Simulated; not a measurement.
# How the lattice of AlN takes up heat

AlN, cubic, space group Fm3̄m (No. 225), with a = 4.018 Å. The phonons behind the curve were computed with LDA by linear response on a 4 × 4 × 4 mesh of wavevectors.

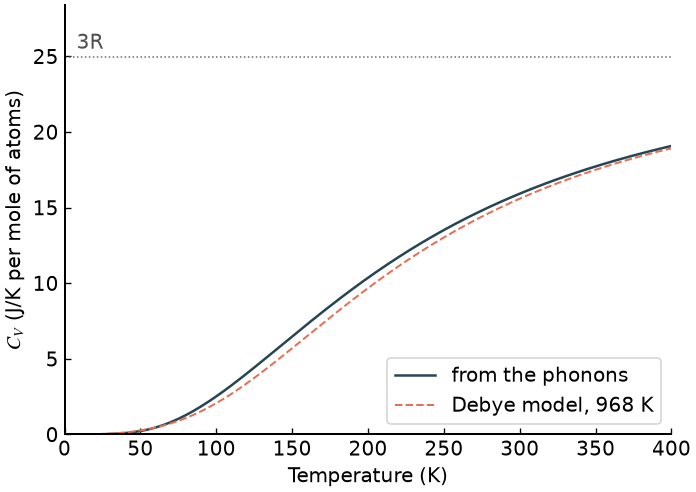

At 300 K the heat capacity is 15.9 J/K per mole of atoms, 64 % of the classical 3R = 24.9. Half of 3R is reached at 232 K. The highest phonon frequency is 889 cm⁻¹, which corresponds to 1279 K: far below that temperature the stiffest modes are hardly excited. The dashed line is a Debye model with 968 K, taken from the second moment of the spectrum. It departs most near 158 K, where it is 0.8 J/K lower than the sum over the computed modes. All of this is harmonic, at constant volume.

This is not the usual form of AlN, which has the space group P6₃mc.

Cost of the run (DFPT phonons, LDA, AlN, 2 atoms, k-mesh 8×8×8, cutoff 1142.9 eV, q-mesh 4×4×4): 67 s of wall time on 2 threads of Arm Neoverse V2, shared host.
